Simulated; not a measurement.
# CHAlS (singlet): wave-function methods side by side at distance Al2–S3 = 2.174 Å, cc-pVDZ

Aim: climb from Hartree-Fock through coupled cluster and multireference methods for CHAlS (singlet) at one geometry and basis, and see what each rung misses.

Method: cc-pVDZ, core rule «outside noble gas», up to 11 orbitals frozen; program: unnamed code, Gaussian basis.

The runs, in order: UHF; CCSD(T) on RHF; CCSD(T) on UHF; BCCD(T) on RHF; CISD; CCSDT(Q) on RHF; CCSDT(Q) on UHF; CASSCF and MRCISD+Q, 2 electrons in 2 orbitals; CASSCF and NEVPT2, 2 electrons in 2 orbitals; CASSCF and MRCISD+Q, 8 electrons in 8 orbitals; CASSCF and NEVPT2, 8 electrons in 8 orbitals.

45 further runs of the same task are left out: 4 for a mislabelled method, 37 that didn't finish, 4 set aside as unsound or not needed.

## Step 1: The geometry

The geometry derives from a PBE0/def2-TZVP stationary point (not a proven minimum). One bond is set to the value named and the two fragments are kept rigid.

4 atoms, charge 0, spin multiplicity 1.

Atoms are counted from 1 here; the program's logs count them from 0.

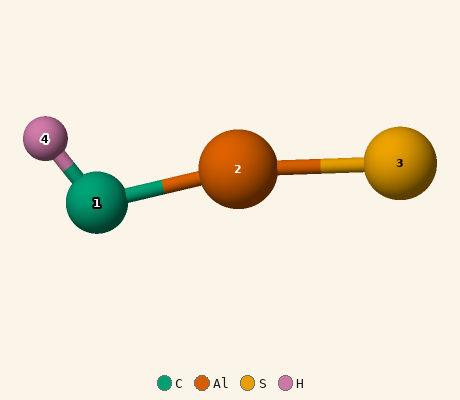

The geometry (carbon teal, aluminium orange, sulfur amber, hydrogen pink); atoms are numbered from 1 in the order of the file.

Geometry (Å):

```xyz
4
charge 0, multiplicity 1
C     0.0000   -0.3480    1.3525
Al    0.0000   -0.0583   -0.5744
S     0.0000   -0.1617   -2.7459
H    -0.0001    0.5680    1.9678
```

In the tables R marks a restricted determinant and U an unrestricted one; 'pair' is the active space of 2 electrons in 2 orbitals; 'frontier' is the active space of 8 electrons in 8 orbitals; energies count from the table's Hartree-Fock row.

## Step 2: UHF

in.yaml

```yaml
crystal:
  periodic: [false, false, false]
  atoms:
    - {symbol: C, position_ang: [0.000003, -0.348010, 1.352512]}
    - {symbol: Al, position_ang: [0.000047, -0.058293, -0.574392]}
    - {symbol: S, position_ang: [0.000005, -0.161660, -2.745934]}
    - {symbol: H, position_ang: [-0.000054, 0.567962, 1.967815]}
basis:
  gaussian: {orbitals: cc-pVDZ}
magnetization: {spin_polarized: true, initial_magnetization: 0}
hamiltonian: {xc: hf}
output: {orbitals: {seedname: orbitals}}
```

Command:

```sh
dft run in.yaml --threads 1 --pin off --events-out ev --progress --plain --max-ram 2393MiB
```

Log:

```text
Functional definition: HF
  name "HF"
  cite "Fock, Z. Phys. 61, 126 (1930) doi:10.1007/BF01340294"
  parent pbe
  exchange = exact_x
  correlation = 0
551 factors; integrals over basis functions are off by at most 6.3e-4 eV
mean field evaluation 1: about -18440.0431 eV, gradient 1.7e1 eV
mean field evaluation 2: about -18440.0684 eV, gradient 1.8e1 eV
mean field evaluation 4: about -18443.0044 eV, gradient 2.0e0 eV
mean field evaluation 8: about -18443.0944 eV, gradient 1.7e-1 eV
mean field evaluation 16: about -18443.9288 eV, gradient 1.3e0 eV
mean field evaluation 32: about -18437.7288 eV, gradient 1.7e1 eV
mean field evaluation 64: about -18443.8437 eV, gradient 1.8e-1 eV
mean field evaluation 96: about -18443.6251 eV, gradient 1.8e0 eV
mean field evaluation 128: about -18443.6170 eV, gradient 1.9e0 eV
mean field evaluation 160: about -18442.5128 eV, gradient 6.7e0 eV
mean field evaluation 192: about -18442.7478 eV, gradient 1.2e0 eV
mean field evaluation 224: about -18443.5388 eV, gradient 3.6e-1 eV
mean field evaluation 256: about -18441.6819 eV, gradient 6.4e0 eV
mean field evaluation 288: about -18443.5195 eV, gradient 3.4e-1 eV
mean field evaluation 320: about -18443.6739 eV, gradient 2.6e0 eV
mean field evaluation 352: about -18441.2044 eV, gradient 1.8e0 eV
mean field evaluation 384: about -18443.0956 eV, gradient 4.1e-3 eV
mean field evaluation 416: about -18428.3838 eV, gradient 3.1e1 eV
mean field -18443.98229794 eV, -677.8038476690 hartree, gradient 8.2e-6 eV, S^2 0.940437; 6 other end points of the search recorded, 0 dependent functions left out
reference -18443.98229794 eV, -677.8038476690 hartree; 18, 18 occupied and 37, 37 virtual orbitals, 551 factors
Total energy: -18443.98229794 eV, -677.8038476690 hartree
```

Wall time 4.2 s (1 thread of Arm Neoverse V1, shared host).

From the report: ⟨S²⟩ of the determinant 0.940 (pure singlet: 0.00). The determinant is far from a pure spin state, so its energy mixes those of several spin states (harmless only where they are near-degenerate, as at dissociation).

The unrestricted solution breaks the spin symmetry, so the restricted determinant is unstable here.

## Step 3: CCSD(T) on RHF

Changes to in.yaml since step 2:

```diff
@@ -9,4 +9,3 @@
   gaussian: {orbitals: cc-pVDZ}
-magnetization: {spin_polarized: true, initial_magnetization: 0}
-hamiltonian: {xc: hf}
-output: {orbitals: {seedname: orbitals}}
+magnetization: {spin_polarized: false}
+correlation: {method: ccsd_t, electrons: outside_noble_gas}
```

Launched as before.

Log, shortened:

```text
Functional definition: HF
  name "HF"
  cite "Fock, Z. Phys. 61, 126 (1930) doi:10.1007/BF01340294"
  parent pbe
[...]
551 factors; integrals over basis functions are off by at most 6.3e-4 eV
[...]
mean field -18443.09561801 eV, -677.7712627828 hartree, gradient 3.7e-6 eV, S^2 0.000000; 4 other end points of the search recorded, 0 dependent functions left out; unrestricted orbitals would lower it
determinant -18443.09561801 eV, -677.7712627828 hartree, with singles and doubles -18451.86856631 eV, -678.0936626863 hartree
determinant -18441.26675522 eV, -677.7040533148 hartree, with singles and doubles -18450.24044023 eV, -678.0338301563 hartree
11 core orbitals not correlated: weight in the atoms' cores, before any rotation towards them, 1.000 or more for the frozen orbitals, at most 0.000 for the correlated occupied ones
reference -18443.09561801 eV, -677.7712627828 hartree; 7, 7 occupied and 37, 37 virtual orbitals, 551 factors
second order -7.70360723 eV of doubles, -0.00000000 eV of singles
cycle   1  -8.77724439 eV  change   -4.3e-3 eV  update   1.3e-2
[...]
cycle  12  -8.80155923 eV  change   -1.2e-5 eV  update   1.5e-5
perturbative correction -0.46219537 eV, -0.0169853664 hartree
Total energy: -18452.35937261 eV, -678.1116994851 hartree
```

It took 2.1 s on 1 thread of Arm Neoverse V1, shared host.

From the report: correlation -9.2638 eV; T1 0.052; largest double amplitude 0.07.

## Step 4: CCSD(T) on UHF

Changes to in.yaml since step 3:

```diff
@@ -9,3 +9,3 @@
   gaussian: {orbitals: cc-pVDZ}
-magnetization: {spin_polarized: false}
+magnetization: {spin_polarized: true, initial_magnetization: 0}
 correlation: {method: ccsd_t, electrons: outside_noble_gas}
```

Launched as before.

Log, shortened:

```text
Functional definition: HF
  name "HF"
  cite "Fock, Z. Phys. 61, 126 (1930) doi:10.1007/BF01340294"
  parent pbe
[...]
551 factors; integrals over basis functions are off by at most 6.3e-4 eV
[...]
mean field -18443.98229794 eV, -677.8038476690 hartree, gradient 2.3e-6 eV, S^2 0.940438; 19 other end points of the search recorded, 0 dependent functions left out
determinant -18443.98229794 eV, -677.8038476690 hartree, with singles and doubles -18452.26984102 eV, -678.1084092596 hartree
determinant -18443.59949528 eV, -677.7897799307 hartree, with singles and doubles -18451.47049053 eV, -678.0790336709 hartree
determinant -18443.50534462 eV, -677.7863199579 hartree, with singles and doubles -18451.49326207 eV, -678.0798705098 hartree
determinant -18443.12471065 eV, -677.7723319173 hartree, with singles and doubles -18451.53470286 eV, -678.0813934306 hartree
[...]
determinant -18441.71606883 eV, -677.7205652854 hartree, with singles and doubles -18449.13538826 eV, -677.9932202453 hartree
determinant -18443.09561801 eV, -677.7712627828 hartree, with singles and doubles -18451.87024650 eV, -678.0937244320 hartree
11 core orbitals not correlated: weight in the atoms' cores, before any rotation towards them, 1.000 or more for the frozen orbitals, at most 0.000 for the correlated occupied ones
reference -18443.98229794 eV, -677.8038476690 hartree; 7, 7 occupied and 37, 37 virtual orbitals, 551 factors
second order -7.26992682 eV of doubles, -0.00000000 eV of singles
cycle   1  -8.29398446 eV  change   -6.4e-3 eV  update   9.7e-3
[...]
cycle  21  -8.34054788 eV  change   -7.6e-6 eV  update   2.5e-6
perturbative correction -0.44195160 eV, -0.0162414219 hartree
WARN: the results are in doubt because among natural orbitals the method converges to other amplitudes
Total energy: -18452.76479743 eV, -678.1265985722 hartree
In doubt: among natural orbitals the method converges to other amplitudes
```

Run time: 22 s. Hardware: 1 thread of Arm Neoverse V1, shared host.

From the report: ⟨S²⟩ of the determinant 0.940 (pure singlet: 0.00); correlation -8.7825 eV; T1 0.037; largest double amplitude 0.10. The determinant is far from a pure spin state, so its energy mixes those of several spin states (harmless only where they are near-degenerate, as at dissociation). The program marks this result as in doubt; its last lines say why.

## Step 5: BCCD(T) on RHF

Changes to in.yaml since step 4:

```diff
@@ -9,3 +9,3 @@
   gaussian: {orbitals: cc-pVDZ}
-magnetization: {spin_polarized: true, initial_magnetization: 0}
-correlation: {method: ccsd_t, electrons: outside_noble_gas}
+magnetization: {spin_polarized: false}
+correlation: {method: bccd_t, electrons: outside_noble_gas}
```

The command is unchanged.

Log, shortened:

```text
Functional definition: HF
  name "HF"
  cite "Fock, Z. Phys. 61, 126 (1930) doi:10.1007/BF01340294"
  parent pbe
[...]
551 factors; integrals over basis functions are off by at most 6.3e-4 eV
[...]
mean field -18443.09561801 eV, -677.7712627828 hartree, gradient 3.7e-6 eV, S^2 0.000000; 4 other end points of the search recorded, 0 dependent functions left out; unrestricted orbitals would lower it
determinant -18443.09561801 eV, -677.7712627828 hartree, with singles and doubles -18451.86856631 eV, -678.0936626863 hartree
determinant -18441.26675522 eV, -677.7040533148 hartree, with singles and doubles -18450.24044023 eV, -678.0338301563 hartree
11 core orbitals not correlated: weight in the atoms' cores, before any rotation towards them, 1.000 or more for the frozen orbitals, at most 0.000 for the correlated occupied ones
reference -18443.09561801 eV, -677.7712627828 hartree; 7, 7 occupied and 37, 37 virtual orbitals, 551 factors
second order -7.70360723 eV of doubles, -0.00000000 eV of singles
cycle   1  -8.71503299 eV  change    5.8e-2 eV  update   4.3e-2
[...]
cycle  15  -8.73109897 eV  change   -6.3e-6 eV  update   9.8e-6
perturbative correction -0.52322802 eV, -0.0192282751 hartree
Total energy: -18452.34994501 eV, -678.1113530270 hartree
```

It took 2.3 s on 1 thread of Arm Neoverse V1, shared host.

From the report: correlation -9.2543 eV; largest double amplitude 0.08.

## Step 6: CISD

Changes to in.yaml since step 5:

```diff
@@ -9,3 +9,2 @@
   gaussian: {orbitals: cc-pVDZ}
-magnetization: {spin_polarized: false}
-correlation: {method: bccd_t, electrons: outside_noble_gas}
+correlation: {active_space: {ras: {orbitals: [7, 0, 37], electrons: 14, max_holes: 2, max_particles: 2}, fixed_orbitals: true}}
```

Launched as before.

Log:

```text
Functional definition: HF
  name "HF"
  cite "Fock, Z. Phys. 61, 126 (1930) doi:10.1007/BF01340294"
  parent pbe
  exchange = exact_x
  correlation = 0
551 factors; integrals over basis functions are off by at most 6.3e-4 eV
mean field evaluation 1: about -18440.0431 eV, gradient 2.5e1 eV
mean field evaluation 2: about -18440.0684 eV, gradient 2.5e1 eV
mean field evaluation 4: about -18443.0044 eV, gradient 2.9e0 eV
mean field evaluation 8: about -18443.0944 eV, gradient 2.5e-1 eV
mean field evaluation 16: about -18443.0956 eV, gradient 3.7e-6 eV
mean field evaluation 32: about -18442.3393 eV, gradient 7.6e0 eV
mean field -18443.09561801 eV, -677.7712627828 hartree, gradient 3.7e-6 eV, S^2 0.000000; 4 other end points of the search recorded, 0 dependent functions left out
reference -18443.09561801 eV, -677.7712627828 hartree; 18, 18 occupied and 37, 37 virtual orbitals, 551 factors
state -18450.80368401 eV, -678.0545289835 hartree
Total energy: -18450.80368401 eV, -678.0545289835 hartree
```

Wall time 2.6 s (1 thread of Arm Neoverse V1, shared host).

From the report: 95,572 determinants.

## Step 7: CCSDT(Q) on RHF

Changes to in.yaml since step 6:

```diff
@@ -9,2 +9,3 @@
   gaussian: {orbitals: cc-pVDZ}
-correlation: {active_space: {ras: {orbitals: [7, 0, 37], electrons: 14, max_holes: 2, max_particles: 2}, fixed_orbitals: true}}
+magnetization: {spin_polarized: false}
+correlation: {method: ccsdt_q, electrons: outside_noble_gas}
```

Same command.

Log, shortened:

```text
Functional definition: HF
  name "HF"
  cite "Fock, Z. Phys. 61, 126 (1930) doi:10.1007/BF01340294"
  parent pbe
[...]
1035 factors; integrals over basis functions are off by at most 1.8e-7 eV
[...]
mean field -18443.09568277 eV, -677.7712651625 hartree, gradient 3.7e-6 eV, S^2 0.000000; 4 other end points of the search recorded, 0 dependent functions left out; unrestricted orbitals would lower it
determinant -18443.09568277 eV, -677.7712651625 hartree, with singles and doubles -18451.86863693 eV, -678.0936652815 hartree
determinant -18441.26682411 eV, -677.7040558464 hartree, with singles and doubles -18450.24051728 eV, -678.0338329878 hartree
11 core orbitals not correlated: weight in the atoms' cores, before any rotation towards them, 1.000 or more for the frozen orbitals, at most 0.000 for the correlated occupied ones
reference -18443.09568277 eV, -677.7712651625 hartree; 7, 7 occupied and 37, 37 virtual orbitals, 1035 factors
second order -7.70363518 eV of doubles, -0.00000000 eV of singles
cycle   1  -8.26963413 eV  change   -5.7e-1 eV  update   1.5e-1
[...]
cycle  41  -9.37758306 eV  change   -3.8e-7 eV  update   4.1e-7
perturbative correction -0.16239147 eV, -0.0059677763 hartree
Total energy: -18452.63565730 eV, -678.1218527600 hartree
```

Wall time 65 s (1 thread of Arm Neoverse V1, shared host); peak memory 0.41 GiB.

From the report: correlation -9.5400 eV; T1 0.085; largest double amplitude 0.19.

## Step 8: CCSDT(Q) on UHF

Changes to in.yaml since step 7:

```diff
@@ -9,3 +9,3 @@
   gaussian: {orbitals: cc-pVDZ}
-magnetization: {spin_polarized: false}
+magnetization: {spin_polarized: true, initial_magnetization: 0}
 correlation: {method: ccsdt_q, electrons: outside_noble_gas}
```

Same command.

Log, shortened:

```text
Functional definition: HF
  name "HF"
  cite "Fock, Z. Phys. 61, 126 (1930) doi:10.1007/BF01340294"
  parent pbe
[...]
1035 factors; integrals over basis functions are off by at most 1.8e-7 eV
[...]
mean field -18443.98236507 eV, -677.8038501360 hartree, gradient 1.6e-6 eV, S^2 0.940439; 16 other end points of the search recorded, 0 dependent functions left out
determinant -18443.98236507 eV, -677.8038501360 hartree, with singles and doubles -18452.26991032 eV, -678.1084118063 hartree
determinant -18443.59956514 eV, -677.7897824980 hartree, with singles and doubles -18451.47056130 eV, -678.0790362718 hartree
determinant -18443.50541350 eV, -677.7863224893 hartree, with singles and doubles -18451.49334056 eV, -678.0798733941 hartree
determinant -18443.12477606 eV, -677.7723343213 hartree, with singles and doubles -18451.53477284 eV, -678.0813960022 hartree
determinant -18443.09789378 eV, -677.7713464155 hartree, with singles and doubles -18451.65977634 eV, -678.0859897963 hartree
determinant -18441.71626611 eV, -677.7205725352 hartree, with singles and doubles -18449.13556959 eV, -677.9932269092 hartree
determinant -18443.09568277 eV, -677.7712651625 hartree, with singles and doubles -18451.87031734 eV, -678.0937270352 hartree
11 core orbitals not correlated: weight in the atoms' cores, before any rotation towards them, 1.000 or more for the frozen orbitals, at most 0.000 for the correlated occupied ones
reference -18443.98236507 eV, -677.8038501360 hartree; 7, 7 occupied and 37, 37 virtual orbitals, 1035 factors
second order -7.26994396 eV of doubles, -0.00000000 eV of singles
cycle   1  -7.82966409 eV  change   -5.6e-1 eV  update   1.3e-1
[...]
cycle  60  -9.05513447 eV  change   -3.1e-7 eV  update   1.6e-7
perturbative correction -0.13244986 eV, -0.0048674425 hartree
WARN: the results are in doubt because among natural orbitals full CI differs from the method by +0.953 eV
Total energy: -18453.16994940 eV, -678.1414876327 hartree
In doubt: among natural orbitals full CI differs from the method by +0.953 eV
```

It took 5.9 min on 1 thread of Arm Neoverse V1, shared host; peak memory 0.8 GiB.

From the report: ⟨S²⟩ of the determinant 0.940 (pure singlet: 0.00); correlation -9.1876 eV; T1 0.079; largest double amplitude 0.41. The determinant is far from a pure spin state, so its energy mixes those of several spin states (harmless only where they are near-degenerate, as at dissociation). The program marks this result as in doubt; its last lines say why.

## Step 9: CASSCF and MRCISD+Q, 2 electrons in 2 orbitals

Changes to in.yaml since step 8:

```diff
@@ -9,3 +9,2 @@
   gaussian: {orbitals: cc-pVDZ}
-magnetization: {spin_polarized: true, initial_magnetization: 0}
-correlation: {method: ccsdt_q, electrons: outside_noble_gas}
+correlation: {method: fic_mrcisd_q, electrons: outside_noble_gas, active_space: {window: {electrons: 2, orbitals: 2}}}
```

The command is unchanged.

Log, shortened:

```text
Functional definition: HF
  name "HF"
  cite "Fock, Z. Phys. 61, 126 (1930) doi:10.1007/BF01340294"
  parent pbe
[...]
551 factors; integrals over basis functions are off by at most 6.3e-4 eV
[...]
mean field -18443.09561801 eV, -677.7712627828 hartree, gradient 3.7e-6 eV, S^2 0.000000; 4 other end points of the search recorded, 0 dependent functions left out; unrestricted orbitals would lower it
reference -18443.09561801 eV, -677.7712627828 hartree; 18, 18 occupied and 37, 37 virtual orbitals, 551 factors
state -18443.61470744 eV, -677.7903389674 hartree
contracted CI cycle   1: correlation 0.00000000 eV, 0.0000000000 hartree, residual 2.15e1 eV
contracted CI cycle   2: correlation -7.03665446 eV, -0.2585922817 hartree, residual 3.73e0 eV
contracted CI cycle   3: correlation -7.31834296 eV, -0.2689441433 hartree, residual 1.28e0 eV
[...]
contracted CI cycle   4: correlation -7.45504355 eV, -0.2739677973 hartree, residual 4.02e-1 eV
contracted CI cycle   5: correlation -7.46005829 eV, -0.2741520857 hartree, residual 1.98e-1 eV
contracted CI cycle   6: correlation -7.46124140 eV, -0.2741955641 hartree, residual 1.01e-1 eV
contracted CI cycle   7: correlation -7.46149757 eV, -0.2742049780 hartree, residual 4.55e-2 eV
contracted CI cycle   8: correlation -7.46154438 eV, -0.2742066982 hartree, residual 1.85e-2 eV
contracted CI cycle   9: correlation -7.46155203 eV, -0.2742069794 hartree, residual 7.06e-3 eV
contracted CI cycle  10: correlation -7.46155321 eV, -0.2742070227 hartree, residual 2.95e-3 eV
contracted CI cycle  11: correlation -7.46155342 eV, -0.2742070306 hartree, residual 1.27e-3 eV
state -18443.47209596 eV, -677.7850980921 hartree; corrected -18452.05096293 eV, -678.1003656383 hartree
state -18443.61470744 eV, -677.7903389674 hartree; corrected -18452.05846913 eV, -678.1006414862 hartree
[...]
Total energy: -18452.05846913 eV, -678.1006414862 hartree
```

Wall time 3.9 s (1 thread of Arm Neoverse V1, shared host).

From the report: 4 determinants; active occupations 1.93, 0.07.

## Step 10: CASSCF and NEVPT2, 2 electrons in 2 orbitals

Changes to in.yaml since step 9:

```diff
@@ -9,2 +9,2 @@
   gaussian: {orbitals: cc-pVDZ}
-correlation: {method: fic_mrcisd_q, electrons: outside_noble_gas, active_space: {window: {electrons: 2, orbitals: 2}}}
+correlation: {method: sc_nevpt2, electrons: outside_noble_gas, active_space: {window: {electrons: 2, orbitals: 2}}}
```

Same command.

Log, shortened:

```text
Functional definition: HF
  name "HF"
  cite "Fock, Z. Phys. 61, 126 (1930) doi:10.1007/BF01340294"
  parent pbe
[...]
551 factors; integrals over basis functions are off by at most 6.3e-4 eV
[...]
mean field -18443.09561801 eV, -677.7712627828 hartree, gradient 3.7e-6 eV, S^2 0.000000; 4 other end points of the search recorded, 0 dependent functions left out; unrestricted orbitals would lower it
reference -18443.09561801 eV, -677.7712627828 hartree; 18, 18 occupied and 37, 37 virtual orbitals, 551 factors
state -18443.61470744 eV, -677.7903389674 hartree
state -18443.61470744 eV, -677.7903389674 hartree; corrected -18450.82514469 eV, -678.0553176488 hartree
state -18443.47209596 eV, -677.7850980921 hartree
state -18443.47209596 eV, -677.7850980921 hartree; corrected -18450.83829939 eV, -678.0558010753 hartree
state -18443.47209596 eV, -677.7850980921 hartree; corrected -18450.83829939 eV, -678.0558010753 hartree
WARN: the results are in doubt because another end's mean lies 0.143 eV lower, and its corrected mean 0.013 eV higher
Total energy: -18450.83829939 eV, -678.0558010753 hartree
In doubt: another end's mean lies 0.143 eV lower, and its corrected mean 0.013 eV higher
```

It took 3.2 s on 1 thread of Arm Neoverse V1, shared host.

From the report: 4 determinants; active occupations 1.95, 0.05. Mind the lines of doubt at the end of the log.

(Continued in part 2 of 2.)
